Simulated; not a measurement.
# AlNi2: one candidate of a structure search, part 2 of 2

Where does this trial cell of AlNi2 go when cell and atoms are let free?

DFT PBE, scalar-relativistic, plane waves, PAW. The steps go on from the part before.

## 3. Relaxation on the finer mesh

File input.yaml:

```yaml
crystal:
  lattice:
    - [2.57303323, 0.0, 0.0]
    - [-1.28651661, 2.22831214, 0.0]
    - [0.0, 0.0, 12.4587361]
  atoms:
    - { symbol: Al, position: [0.66666667, 0.33333333, 0.83333333] }
    - { symbol: Al, position: [0.66666667, 0.33333333, 0.16666667] }
    - { symbol: Ni, position: [0.33333333, 0.66666667, 0.66666667], spin: 0.33 }
    - { symbol: Ni, position: [0.33333333, 0.66666667, 0.0] }
    - { symbol: Ni, position: [0.33333333, 0.66666667, 0.33333333], spin: 0.33 }
    - { symbol: Ni, position: [0.66666667, 0.33333333, 0.5], spin: 0.58 }
basis:
  ecutwfc: 420
kpoints:
  mp_grid: { grid: [18, 18, 4] }
hamiltonian:
  xc: pbe
scf:
  occupations: { method: gaussian, width: 0.1 }
output:
  forces: true
  stress: true
  eigenvalues: true
  populations: true
  write_density: true
  write_potential: true
  elf: true
  volumetric_format: npy
magnetization:
  spin_polarized: true
relax:
  adjacent_minimum: "off"
  f_tol: 0.01
  max_steps: 80
  cell: { stress_tol: 0.05 }
```

Launch:

```bash
> dft run input.yaml --threads 1 --pin off --max-ram 2560MiB --backend cpu --events-out ev --progress --plain --runs-dir out
```

The program printed:

```text
Warning: RAYON_NUM_THREADS=1 ignored (pool sized by the plan → 1); use --threads N
Engine: dft, x86_64-unknown-linux-gnu
Pseudopotentials: kind: paw
Pseudopotential: Al, paw, valence charge 3, recommended cutoff 420 eV (normal), Al.paw
Pseudopotential: Ni, paw, valence charge 18, recommended cutoff 420 eV (normal), Ni.paw
Functional definition: PBE
  parameter kappa = 0.804
  parameter beta = 0.06672455060314922
  exchange = pbe_x(kappa = kappa, mu = beta*pi^2/3)
  correlation = pbe_c(beta = beta)
Crystal: 6 atoms, lattice volume = 71.432 Å³
Basis set: ecut = 420 eV, 1439 PW (Γ), exchange–correlation on 36×36×180 points (8 copies of the dense FFT grid, shifted against one another)
Bands: 48, of which v1, the nominal top of the filled ones, is band 39 counted from 1 (38 counted from 0)
Symmetry: 12 space group operations
Space group: P-6m2 (ITA 187), of the structure as read, at distance tolerance 4.1e-5 Å
Magnetic group: BNS 187.209 (UNI 1439), of the structure as read, at distance tolerance 4.1e-5 Å
k-points: 111 of 1296 (time reversal used)
Non-local potential: Al, projectors of the file, l = 0: 2, l = 1: 2, l = 2: 1
Non-local potential: Ni, projectors of the file, l = 0: 3, l = 1: 2, l = 2: 3, l = 3: 1
PAW form: soft (Blöchl's): semilocal exchange-correlation on the pseudo side does not see the compensation charge
PAW one-centre angular grid: Al, 110 points (default); XC on 64 Gauss nodes
PAW one-centre angular grid: Ni, 590 points (default); XC on 64 Gauss nodes
Initial density: superposition of atomic densities (chi_scale 0.1, normalization cell)
Starting moments: Σ|m| = 1.24 μB on 3 of 6 sites
Initial wavefunctions: pseudopotential atomic-orbital guess
Functional: x = pbe(κ = 0.804, μ = 0.2195149727645171), c = pbe(β = 0.06672455060314922)
SCF iter   1: F=—  HF=-24431.094907 eV  |F-HF|=—  |Δ(HF+E_count)|=         —  Δρ=3.82e-2 (↑2.00e-2 ↓3.82e-2)  dr2=3.11e0  dr2_m=1.15e-1  M=1.367 μB ∫|m|=1.458 μB  β_m=0.30  ethr=3.10e-3  ⟨swp⟩=6.1  Hψ=37038  notcnv=0  defer=57
Mixer restart at iter 1: flushing history
preconditioner: auto → Kerker (q_TF=auto, 2.769 Å⁻¹)  [metal: Δε(μ)=0.001 eV  Ē_g=6.484 eV  σ=0.100 eV  W_gap=0.01  n_scr=10 (ndim 8)  ℏωp=29.8 eV  f_vac=0.000  D(μ)=9.31/eV (n_scr^D=108)]
spin=Collinear: Kerker preconditioning applied to the charge; magnetization (m = ρ↑ − ρ↓) channel mixes plain (no charge-response kernel on spin).
SCF iter   2: F=—  HF=-24431.175908 eV  |F-HF|=—  |Δ(HF+E_count)|=   8.10e-2  Δρ=2.28e-2 (↑2.28e-2 ↓1.56e-2)  dr2=8.54e-1  dr2_m=5.32e-2  M=1.341 μB ∫|m|=1.450 μB  β_m=0.30  ethr=3.10e-3  ⟨swp⟩=2.5  Hψ=15910  notcnv=0  defer=536
SCF iter   3: F=—  HF=-24432.596174 eV  |F-HF|=—  |Δ(HF+E_count)|=    1.42e0  Δρ=1.88e-2 (↑1.88e-2 ↓1.29e-2)  dr2=6.68e-1  dr2_m=2.86e-2  M=1.322 μB ∫|m|=1.454 μB  β_m=0.18  ethr=1.10e-3  ⟨swp⟩=2.3  Hψ=13161  notcnv=0  defer=537
SCF iter   4: F=—  HF=-24433.439488 eV  |F-HF|=—  |Δ(HF+E_count)|=   8.43e-1  Δρ=1.62e-2 (↑1.62e-2 ↓1.20e-2)  dr2=5.78e-1  dr2_m=1.49e-2  M=1.291 μB ∫|m|=1.440 μB  β_m=0.29  ethr=8.56e-4  ⟨swp⟩=2.0  Hψ=12821  notcnv=0  defer=545
SCF iter   5: F=—  HF=-24434.638898 eV  |F-HF|=—  |Δ(HF+E_count)|=    1.20e0  Δρ=6.17e-3 (↑6.17e-3 ↓5.79e-3)  dr2=1.45e-1  dr2_m=2.37e-3  M=1.211 μB ∫|m|=1.390 μB  β_m=0.49  ethr=7.41e-4  ⟨swp⟩=2.6  Hψ=17077  notcnv=0  defer=555
SCF iter   6: F=—  HF=-24435.000497 eV  |F-HF|=—  |Δ(HF+E_count)|=         —  Δρ=6.97e-3 (↑5.21e-3 ↓6.97e-3)  dr2=7.11e-2  dr2_m=1.80e-2  M=1.013 μB ∫|m|=1.218 μB  β_m=0.49  ethr=1.86e-4  ⟨swp⟩=2.0  Hψ=17515  notcnv=0  defer=583
SCF iter   7: F=—  HF=-24434.977057 eV  |F-HF|=—  |Δ(HF+E_count)|=   2.34e-2  Δρ=5.55e-3 (↑3.52e-3 ↓5.55e-3)  dr2=5.46e-2  dr2_m=4.86e-3  M=0.997 μB ∫|m|=1.191 μB  β_m=0.53  ethr=9.11e-5  ⟨swp⟩=1.4  Hψ=11406  notcnv=0  defer=576
SCF iter   8: F=—  HF=-24435.025172 eV  |F-HF|=—  |Δ(HF+E_count)|=   4.81e-2  Δρ=1.65e-3 (↑8.47e-4 ↓1.65e-3)  dr2=4.69e-3  dr2_m=6.34e-4  M=0.937 μB ∫|m|=1.125 μB  β_m=0.67  ethr=7.00e-5  ⟨swp⟩=2.0  Hψ=16801  notcnv=0  defer=578
SCF iter   9: F=—  HF=-24435.029405 eV  |F-HF|=—  |Δ(HF+E_count)|=   4.23e-3  Δρ=1.05e-3 (↑8.47e-4 ↓1.05e-3)  dr2=1.61e-3  dr2_m=3.02e-5  M=0.915 μB ∫|m|=1.100 μB  β_m=0.80  ethr=6.01e-6  ⟨swp⟩=2.2  Hψ=16244  notcnv=0  defer=572
SCF iter  10: F=—  HF=-24435.029667 eV  |F-HF|=—  |Δ(HF+E_count)|=   2.62e-4  Δρ=6.94e-4 (↑5.18e-4 ↓6.94e-4)  dr2=1.01e-3  dr2_m=1.26e-5  M=0.911 μB ∫|m|=1.094 μB  β_m=0.64  ethr=2.06e-6  ⟨swp⟩=2.0  Hψ=15359  notcnv=0  defer=572
SCF iter  11: F=—  HF=-24435.029630 eV  |F-HF|=—  |Δ(HF+E_count)|=   3.69e-5  Δρ=3.62e-4 (↑1.56e-4 ↓3.62e-4)  dr2=2.26e-4  dr2_m=8.07e-6  M=0.911 μB ∫|m|=1.094 μB  β_m=0.61  ethr=1.29e-6  ⟨swp⟩=2.0  Hψ=14618  notcnv=0  defer=572
SCF iter  12: F=—  HF=-24435.029622 eV  |F-HF|=—  |Δ(HF+E_count)|=   8.50e-6  Δρ=1.68e-4 (↑1.68e-4 ↓9.84e-5)  dr2=7.39e-5  dr2_m=3.01e-6  M=0.911 μB ∫|m|=1.095 μB  β_m=0.65  ethr=2.90e-7  ⟨swp⟩=1.7  Hψ=13160  notcnv=0  defer=570
SCF iter  13: F=—  HF=-24435.029620 eV  |F-HF|=—  |Δ(HF+E_count)|=   1.85e-6  Δρ=2.06e-4 (↑9.38e-5 ↓2.06e-4)  dr2=4.18e-5  dr2_m=3.43e-6  M=0.911 μB ∫|m|=1.093 μB  β_m=0.76  ethr=9.47e-8  ⟨swp⟩=2.0  Hψ=15499  notcnv=0  defer=569
SCF iter  14: F=—  HF=-24435.029629 eV  |F-HF|=—  |Δ(HF+E_count)|=   8.90e-6  Δρ=6.90e-5 (↑2.31e-5 ↓6.90e-5)  dr2=3.32e-6  dr2_m=8.82e-7  M=0.910 μB ∫|m|=1.092 μB  β_m=0.88  ethr=5.36e-8  ⟨swp⟩=2.0  Hψ=14547  notcnv=0  defer=569
SCF iter  15: F=—  HF=-24435.029631 eV  |F-HF|=—  |Δ(HF+E_count)|=   2.17e-6  Δρ=7.83e-5 (↑2.73e-5 ↓7.83e-5)  dr2=5.80e-6  dr2_m=9.21e-7  M=0.910 μB ∫|m|=1.092 μB  β_m=0.88  ethr=4.25e-9  ⟨swp⟩=2.1  Hψ=13207  notcnv=0  defer=569
SCF iter  16: F=—  HF=-24435.029631 eV  |F-HF|=—  |Δ(HF+E_count)|=   8.43e-8  Δρ=2.08e-5 (↑7.58e-6 ↓2.08e-5)  dr2=3.03e-7  dr2_m=6.94e-8  M=0.910 μB ∫|m|=1.091 μB  β_m=0.84  ethr=4.25e-9  ⟨swp⟩=2.0  Hψ=14365  notcnv=0  defer=569
SCF iter  17: F=—  HF=-24435.029631 eV  |F-HF|=—  |Δ(HF+E_count)|=   7.04e-9  Δρ=1.47e-5 (↑4.37e-6 ↓1.47e-5)  dr2=2.03e-7  dr2_m=2.52e-8  M=0.909 μB ∫|m|=1.091 μB  β_m=0.92  ethr=3.88e-10  ⟨swp⟩=1.5  Hψ=11011  notcnv=0  defer=569
SCF iter  18: F=—  HF=-24435.029631 eV  |F-HF|=—  |Δ(HF+E_count)|=   2.60e-9  Δρ=7.75e-6 (↑5.22e-6 ↓7.75e-6)  dr2=7.33e-8  dr2_m=3.44e-9  M=0.909 μB ∫|m|=1.091 μB  β_m=0.66  ethr=2.60e-10  ⟨swp⟩=1.4  Hψ=11284  notcnv=0  defer=569
SCF iter  19: F=—  HF=-24435.029631 eV  |F-HF|=—  |Δ(HF+E_count)|=   1.01e-8  Δρ=3.72e-6 (↑8.04e-7 ↓3.72e-6)  dr2=1.82e-8  dr2_m=1.68e-9  M=0.909 μB ∫|m|=1.091 μB  β_m=0.53  ethr=9.39e-11  ⟨swp⟩=2.0  Hψ=14373  notcnv=0  defer=569
SCF iter  20: F=-24435.029631 eV  HF=-24435.029631 eV  |F-HF|=1.10e-8  |Δ(HF+E_count)|=  7.20e-10  Δρ=2.48e-6 (↑1.11e-6 ↓2.48e-6)  dr2=1.16e-8  dr2_m=3.62e-10  M=0.909 μB ∫|m|=1.091 μB  ethr=2.34e-11  ⟨swp⟩=11.4  Hψ=68097  notcnv=0
SCF 1 converged in 20 iterations: F = -24435.029631 eV  dr2 = 1.16e-8
relax step   1: F+E_penalty+E_count = -24435.02963080 eV  Δ(F+E_penalty+E_count) = +0.000e0 eV  max|allowed force component| = 2.770e-1 eV/Å  Δτ_max = 0.0000 Å  P = +0.725 GPa  Ω = 71.432 Å³  (20 SCF iters, dr2 threshold 1.00e-7 eV, accepted)
[... 27 lines left out ...]
relax step   2: F+E_penalty+E_count = -24435.26837456 eV  Δ(F+E_penalty+E_count) = -2.387e-1 eV  max|allowed force component| = 1.837e-1 eV/Å  Δτ_max = 0.0173 Å  P = -0.120 GPa  Ω = 71.673 Å³  energy of the carried Pulay correction = -8.312e-5 eV  (15 SCF iters, dr2 threshold 6.00e-7 eV, accepted)
[... 23 lines left out ...]
relax step   3: F+E_penalty+E_count = -24435.35710117 eV  Δ(F+E_penalty+E_count) = -8.873e-2 eV  max|allowed force component| = 1.034e-1 eV/Å  Δτ_max = 0.0235 Å  P = +2.281 GPa  Ω = 70.952 Å³  energy of the carried Pulay correction = +1.668e-4 eV  (16 SCF iters, dr2 threshold 6.00e-7 eV, accepted)
[... 20 lines left out ...]
relax step   4: F+E_penalty+E_count = -24435.35445441 eV  Δ(F+E_penalty+E_count) = +2.647e-3 eV  max|allowed force component| = 6.109e-2 eV/Å  Δτ_max = 0.0047 Å  P = -1.663 GPa  Ω = 72.828 Å³  energy of the carried Pulay correction = -4.779e-4 eV  (13 SCF iters, dr2 threshold 6.00e-7 eV, rejected (line search))
[... 28 lines left out ...]
relax step   5: F+E_penalty+E_count = -24435.36480258 eV  Δ(F+E_penalty+E_count) = -7.701e-3 eV  max|allowed force component| = 4.183e-3 eV/Å  Δτ_max = 0.0099 Å  P = -0.039 GPa  Ω = 71.929 Å³  energy of the carried Pulay correction = -1.710e-4 eV  (24 SCF iters, accepted)
[... 28 lines left out ...]
relax step   6: F+E_penalty+E_count = -24435.36546834 eV  Δ(F+E_penalty+E_count) = -6.658e-4 eV  max|allowed force component| = 4.213e-3 eV/Å  Δτ_max = 0.0000 Å  P = +0.011 GPa  Ω = 71.929 Å³  stress off target by 3.20e-2 GPa  SCF on the basis re-selected at this cell (its energy is not comparable with the rows above)  (23 SCF iters)
basis re-selected at this cell: Δ(F+E_penalty+E_count) = -6.658e-4 eV, ΔP = +0.050 GPa vs the last step (what re-selecting the basis moved, of the pressure what is left beyond the Pulay correction that the steps carried, after the strain that the cell walked since its last selection, with what the two solves' SCF thresholds leave and, on support functions, any second-order correction that the steps lacked; it is no measure of the basis error at this ecutwfc). The dense FFT grid was sized anew with the basis: this SCF ran on 18×18×80 points, the steps before it on 18×18×90, so part of this shift can come from that change (see relax.cell in the input reference). This SCF's stress stands 3.20e-2 GPa from its target on what of the cell is left free (relax.cell.stress_tol is 5.00e-2 GPa) and its largest allowed force component is 4.21e-3 eV/Å (relax.f_tol is 1.00e-2 eV/Å): within both
SCF converged after 23 iterations
Magnetization: 0.7549 μB (39.3774 up, 38.6226 down)
Absolute magnetization: 0.9201 μB (∫|ρ↑−ρ↓|, with the PAW one-centre terms)
Spin contamination: 0.0418 ħ² per cell (⟨S²⟩ above its minimum at these occupations)
Per-site moments (μB) at R_I (Å): [(-0.0012169425852911091, 1.013330456777736), (-0.0012169425852907746, 1.0133304567777361), (0.14094562396874882, 1.013330456777736), (-0.009222755808359679, 1.023355217431556), (0.14094562396874905, 1.0133304567777361), (0.536399407339644, 1.0323542250620494)]
Free energy (F): -24435.365468 eV
Harris-Foulkes:  -24435.365468 eV  (|F-HF|=2.18e-11)
Internal energy: -24435.329283 eV  (E = F + TS)
E sigma→0 (E₀):  -24435.347376 eV
Entropy (-TS):   -0.036185 eV (-6.031 meV/atom)
Fermi energy:    14.471602 eV
--- Per-component energies (eV) ---
  E_band       = -1330.261933
  E_kinetic    = 1182.926847
  E_local      = -20503.751294  (includes V_loc(G=0)·N_el)
  E_nonlocal   = 2570.021521
  E_hartree    = 9020.744311
  E_xc         = -420.234558
  E_vxc        = -497.246548  (∫ρ·V_xc dr)
  E_paw        = -7462.054550  (= ΣΔE_a)
  E_vpaw       = -2123.703842  (= ΣTr[D̂ρ^β])
  E_aug_tail   = 0.002103  (compensation charges beyond the density's cutoff)
  E_ewald      = -8822.983663
  E_smearing   = -0.036185  (= −TS)
  E_closure    = -0.000000  (closes the sum)
  Σ components = -24435.365468   (vs F -24435.365468, Δ=0.00e0)
--- Forces (eV/Å), atoms counted from 1 ---
  atom   1  Al    -0.00000000    -0.00000000     0.00421303
  atom   2  Al    -0.00000000    -0.00000000    -0.00421303
  atom   3  Ni     0.00000000     0.00000000    -0.00209619
  atom   4  Ni     0.00000000     0.00000000    -0.00000000
  atom   5  Ni     0.00000000     0.00000000     0.00209619
  atom   6  Ni     0.00000000    -0.00000000    -0.00000000
  max |Σ_I F_I| component: 1.16e-16 eV/Å
--- Stress (GPa, compression-positive) ---
        0.032037       0.000000       0.000000
        0.000000       0.032037       0.000000
        0.000000       0.000000      -0.031499
  P = ⅓ Tr σ = 0.0109 GPa (0.109 kbar)
--- Band table (eV; the first three rows and the last of 222) ---
  k-point 0 ↑: bands = ["-88.7451", "-88.6614", "-88.5716", "-88.5709", "-49.2705", "-49.1794", "-49.0995", "-49.0940", "-49.0940", "-49.0441", "-48.9241", "-48.9241", "-48.8644", "-48.8644", "-48.8637", "-48.8637", "3.5682", "4.3867", "6.5768", "8.7821", "8.8403", "10.5806", "12.0410", "12.2628", "12.4979", "12.4979", "12.6042", "12.6042", "12.7179", "12.7427", "12.7427", "12.8770", "12.8770", "13.1841", "13.1841", "13.2211", "13.2211", "13.6156", "13.6156", "13.8653", "13.9471", "13.9471", "18.0087", "22.3016", "24.6209", "28.2552", "28.2552", "28.8164"]
[... 3 lines left out ...]
--- Relaxed structure (5 steps of the walk, 4 accepted, 1 SCFs on fresh bases) ---
  F+E_penalty+E_count = -24435.36546834 eV   max|allowed force component| = 4.213e-3 eV/Å   (the final SCF, on the basis selected at the relaxed cell)
  cell:  # Å, volume = 71.9287 Å³
    - [2.6690806250341055, -2.994509277925224e-9, 1.2802545089570536e-18]
    - [-1.3345403099237314, 2.311491627525638, -6.401272532346073e-19]
    - [6.1990466695027395e-18, 2.1782439932436024e-32, 11.658654240025038]
  atoms:
    - { symbol: Al, position: [0.6666666666666664, 0.33333333333333326, 0.8332376730613414] }
    - { symbol: Al, position: [0.6666666666666664, 0.33333333333333326, 0.16676232693865842] }
    - { symbol: Ni, position: [0.3333333333333332, 0.6666666666666665, 0.6691435168853815] }
    - { symbol: Ni, position: [0.3333333333333332, 0.6666666666666665, -9.282501114361597e-20] }
    - { symbol: Ni, position: [0.3333333333333332, 0.6666666666666665, 0.33085648311461824] }
    - { symbol: Ni, position: [0.6666666666666664, 0.33333333333333326, 0.49999999999999994] }
--- Löwdin populations: 6 sites ---
  site symbol       q [e]    m [muB]
     0     Al      3.3050    -0.0030
     1     Al      3.3050    -0.0030
     2     Ni     17.6660     0.1387
     3     Ni     17.5181    -0.0104
     4     Ni     17.6660     0.1387
     5     Ni     17.7733     0.5247
  spilling = 0.009829 (of n_electrons = 78.000000)
```

Run time: 16 min. Hardware: 1 thread of Intel Xeon Platinum 8259CL at 2.50GHz (Skylake/Cascade Lake), shared host; peak memory 0.85 GiB.

The steps of the relaxation:

```csv
step,energy from step 1 (eV/cell),largest force component (eV/Å),pressure (GPa),volume (Å³)
1,0.0000,0.2770,0.73,71.43
2,-0.2387,0.1837,-0.12,71.67
3,-0.3275,0.1034,2.28,70.95
4,-0.3248,0.0611,-1.66,72.83
5,-0.3352,0.0042,-0.04,71.93
6,-0.3358,0.0042,0.01,71.93
```

Step 1 is the start. Step 6 repeats the geometry before it on a plane-wave basis chosen anew for that cell, so its energy need not be comparable with the rows above. Step 4 was tried and not accepted.

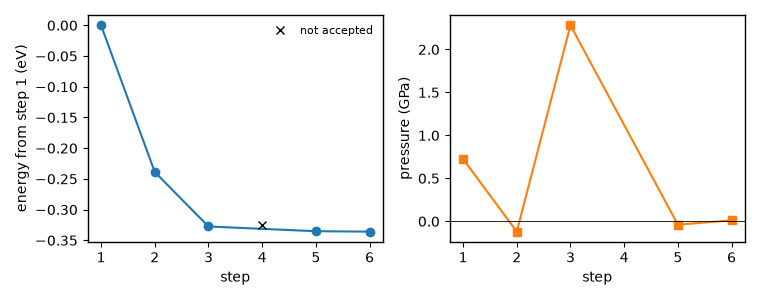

Energy and pressure along the relaxation.

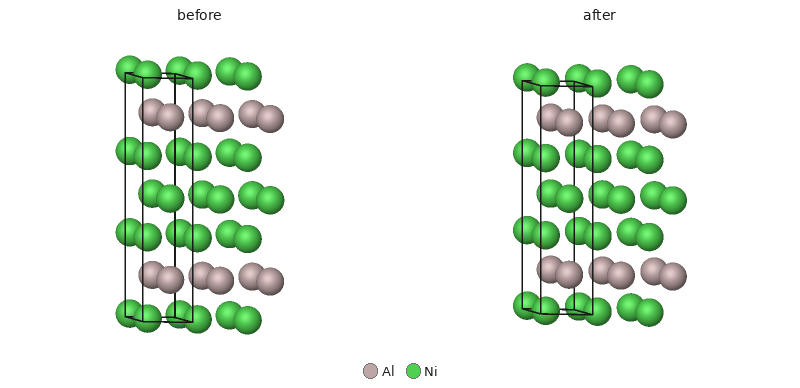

The structure before (left) and after (right) the relaxation, drawn at the same scale.

|  | before | after | change |
| --- | --- | --- | --- |
| a (Å) | 2.573 | 2.669 | +3.7 % |
| b (Å) | 2.573 | 2.669 | +3.7 % |
| c (Å) | 12.459 | 11.659 | -6.4 % |
| volume (Å³/atom) | 11.91 | 11.99 | +0.7 % |
| shortest distance (Å) | 2.553 | 2.457 | -3.8 % |
| space group (0.01 Å) | P-6m2 | P-6m2 | same |

The run keeps the 12 symmetry operations of the start, so it could not have lowered the symmetry.

By site:

| atom | moment in the atom's sphere (μB) | Löwdin electrons |
| --- | --- | --- |
| Al1 | 0.00 | 3.30 |
| Al2 | 0.00 | 3.30 |
| Ni3 | 0.14 | 17.67 |
| Ni4 | -0.01 | 17.52 |
| Ni5 | 0.14 | 17.67 |
| Ni6 | 0.54 | 17.77 |

The Löwdin counts miss 0.77 of the 78 electrons, which the atomic orbitals do not span, so they are no charges.

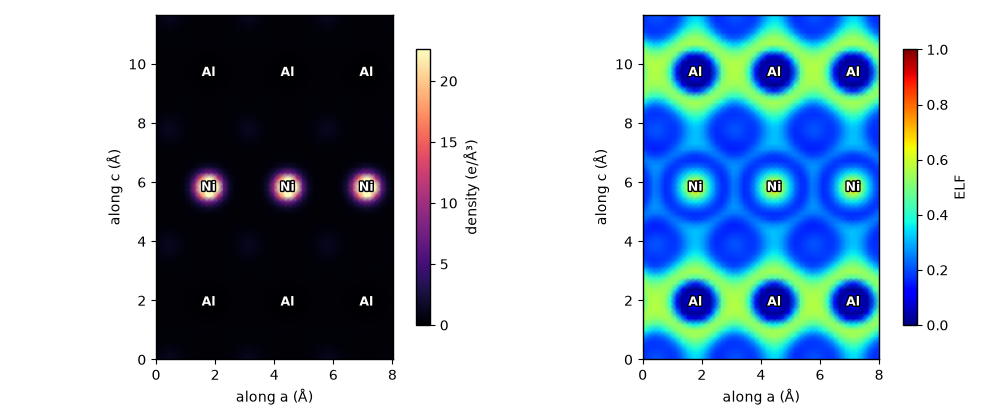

Density (left) and ELF (right) in a lattice plane of the grid's cell (edges 2.67 and 11.66 Å, at 0.333 of the third edge), which holds Al and Ni. Only atoms in the plane are labelled; the density scale stops at 22.59 e/Å³. Both are smooth fields of the valence electrons: close to the nuclei they are not physical.

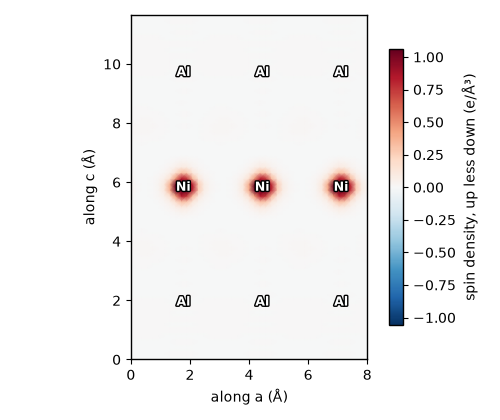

Spin density in a lattice plane of the grid's cell (edges 2.67 and 11.66 Å, at 0.333 of the third edge), which holds Al and Ni.

The highest ELF values outside the cores: 0.63 beside Al, off the lines to its neighbours, 1.3 Å from Al; 0.55 on the Al–Ni line, 1.0 Å from Al.

## 4. Outcome

What follows sums up all 2 parts. Changes of volume or cell count from the first structure of part 1.

| quantity | value |
| --- | --- |
| symmetry at the end (tolerance 0.05 Å) | space group P-6m2 (No. 187) |
| conventional cell | a = 2.669 Å, b = 2.669 Å, c = 11.659 Å, α = 90.00°, β = 90.00°, γ = 120.00° |
| volume | 11.99 Å³/atom |
| energy over the elements | -0.24 eV/atom |
| gap on the mesh | none (metal) |
| total moment | 0.75 μB/cell |

In words: The space group P-6m2 (No. 187) is kept, and the volume per atom grows by 0.7 % from the first guess. It lies below the elements, which doesn't yet make it stable: competing phases were not computed in this session. No finished test with a distortion of lower symmetry is shown, so the end may be a saddle point. Other magnetic orders were not searched.
